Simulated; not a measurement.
# ZrSe₂: band edges and thermopower

ZrSe₂ (space group P3̄m1, No. 164), with a = 3.798 Å and c = 6.192 Å. The bands were computed in the unnamed code with PBE on 18 × 18 × 10 k-points. The curves assume rigid bands and one relaxation time τ for all carriers. The conduction bands were shifted up by 0.74 eV, to a gap of 1.05 eV. The cell is the measured one.

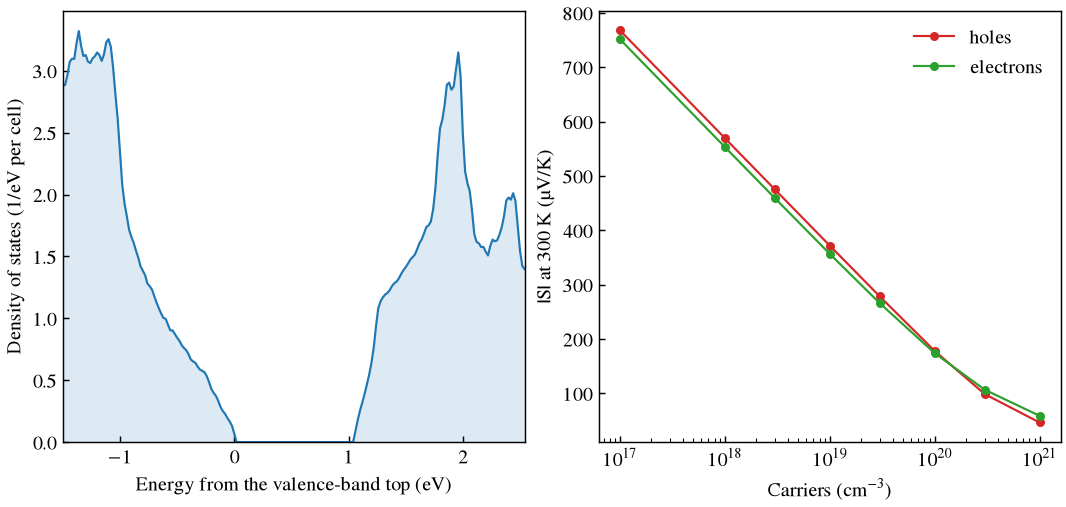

Within 0.3 eV of the edges of the gap the cell has 0.11 states below and 0.21 above, both spins counted. At 10²⁰ cm⁻³ |S| is 178 µV/K for holes and 174 µV/K for electrons. The count doesn't decide it here: so few carriers feel only the states close to the edge. Spin–orbit coupling is left out; it would split the bands at the edges, which can change the curves for holes most.

Wall times in the study that this comes from, which may hold more runs than are used here (PBE, ZrSe2, 3 atoms), all on 4 threads of AMD EPYC 9R14 (Zen 4), shared host:

| program | run | k-mesh | cutoff | dense mesh | wall time |
| --- | --- | --- | --- | --- | --- |
| unnamed code | SCF | 6×6×4 | 420 eV | – | 0.58 s |
| unnamed code | relaxation of atoms | 12×12×6 | 420 eV | – | 8.7 s |
| unnamed code | SCF, dense-mesh levels and bands, from a saved state | 12×12×6 | 420 eV | 18×18×10 | 5.2 s |
| unnamed code | SCF and states at listed k-points, from a saved state | 12×12×6 | 420 eV | – | 2.9 s |
| BoltzTraP2 | BoltzTraP2 interpolation and integration | – | – | 18×18×10 | 5.3 s |
